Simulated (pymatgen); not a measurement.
# NiSi₃P₄ seen with X-rays and with neutrons

NiSi₃P₄ in the tetragonal space group I4̄2m, a = 5.160 Å and c = 10.350 Å. Both patterns were computed from this one structure by kinematic theory, for X-rays of 0.605 Å and neutrons of 1.909 Å (nuclear scattering alone). The axis d doesn’t depend on the wavelength, so lines of the same planes stand at the same place.

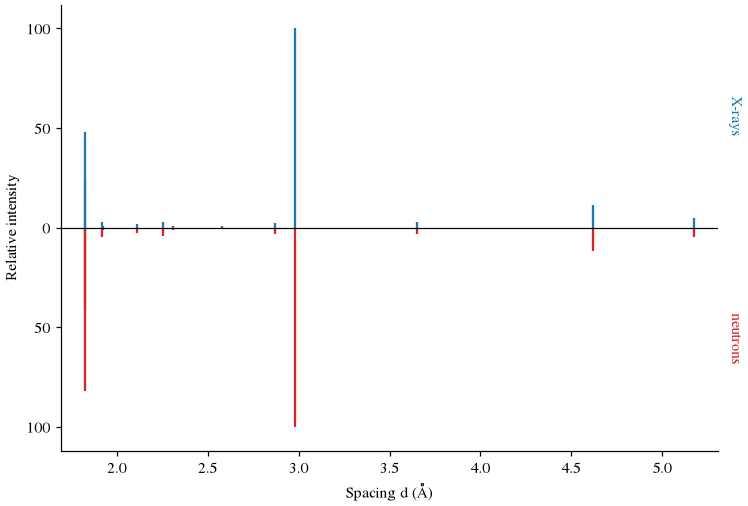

(112), at d = 2.982 Å, is the strongest line with both in the range shown. (204) goes from 48 % with X-rays to 82 % with neutrons. X-rays scatter from electrons, so Ni with 28 of them outweighs Si with 14, and the atoms' scattering falls off towards small d. Neutrons scatter from nuclei, without such a fall-off, and with scattering lengths that have nothing to do with the number of electrons: 10.3 fm for Ni, 5.1 fm for P and 4.1 fm for Si. Both patterns are scaled to their strongest line in the range shown; lines under about 0.5 % are missing.

What the underlying runs cost (pymatgen, Si3NiP4), all on 1 thread of Arm Neoverse V1, shared host:

| run | wall time |
| --- | --- |
| X-ray powder pattern | 1.6 s |
| neutron powder pattern | 1.6 s |
